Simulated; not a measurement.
# Charge states of V_O in SrO

An O vacancy (V_O) in SrO (Fm3̄m), in a supercell of 54 atoms, by r²SCAN. Zero on the horizontal axis is the valence edge.

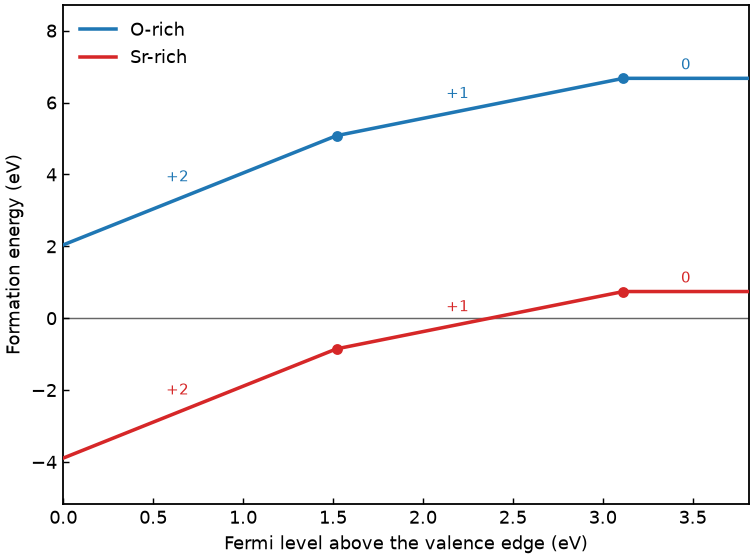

As the Fermi level rises through the gap, the lowest state goes +2 → +1 → 0. The transition levels are ε(+2/+1) = 1.52 eV and ε(+1/0) = 3.11 eV above the valence edge. Going from O-rich to Sr-rich conditions lowers all formation energies by 5.93 eV and leaves the transition levels where they are. Under Sr-rich conditions the energy falls below zero for some positions of the Fermi level, where the crystal would take up the defect by itself. Each limit is set by that element alone; where another compound of these elements is stable, the true range is narrower. Charge states from +2 to −1 were run. In charge state −1 carriers would sit in a band of the host, so it is left out. The corrections for finite cell size reach 0.36 eV. The gap is 3.81 eV in r²SCAN, as a rule still less than the measured one.

Unless a measurement is named, the values are calculated.

Wall times in the study that this comes from, which may hold more runs than are used here, all on 4 threads of Arm Neoverse V2, shared host:

| run | level | formula | atoms | charge | k-mesh | cutoff | runs | wall time |
| --- | --- | --- | --- | --- | --- | --- | --- | --- |
| relaxation of atoms | r2SCAN, spin-polarised | Sr27O26 | 53 | -1 | 1×1×1 | 500 eV | 1 | 21 min |
| relaxation of atoms | r2SCAN | Sr27O26 | 53 | 0 | 1×1×1 | 500 eV | 1 | 1.9 min |
| relaxation of atoms | r2SCAN, spin-polarised | Sr27O26 | 53 | +1 | 1×1×1 | 500 eV | 1 | 3.5 min |
| relaxation of atoms | r2SCAN | Sr27O26 | 53 | +2 | 1×1×1 | 500 eV | 1 | 1.8 min |
| SCF and bands | r2SCAN | SrO | 2 | 0 | 3×3×3 | 500 eV | 1 | 1.2 s |
| SCF and fields at the nuclei, from a saved state | r2SCAN, spin-polarised | Sr27O26 | 53 | -1 | 2×2×2 | 500 eV | 1 | 5 min |
| SCF, from a saved state | r2SCAN | Sr27O26 | 53 | 0 | 2×2×2 | 500 eV | 4 | 1.8 to 2.5 min each |
| SCF and fields at the nuclei, from a saved state | r2SCAN, spin-polarised | Sr27O26 | 53 | +1 | 2×2×2 | 500 eV | 1 | 4.7 min |
| SCF, from a saved state | r2SCAN | Sr27O26 | 53 | +2 | 2×2×2 | 500 eV | 1 | 2.2 min |
| SCF and bands | r2SCAN | SrO | 2 | 0 | 6×6×6 | 500 eV | 1 | 1.4 s |
| place-levels (post-processing) | r2SCAN | Sr27O26 | 53 | 0 | – | – | 1 | 0.34 s |

Each time is that of one step. Some steps read the files of earlier runs, which need not all be listed here.
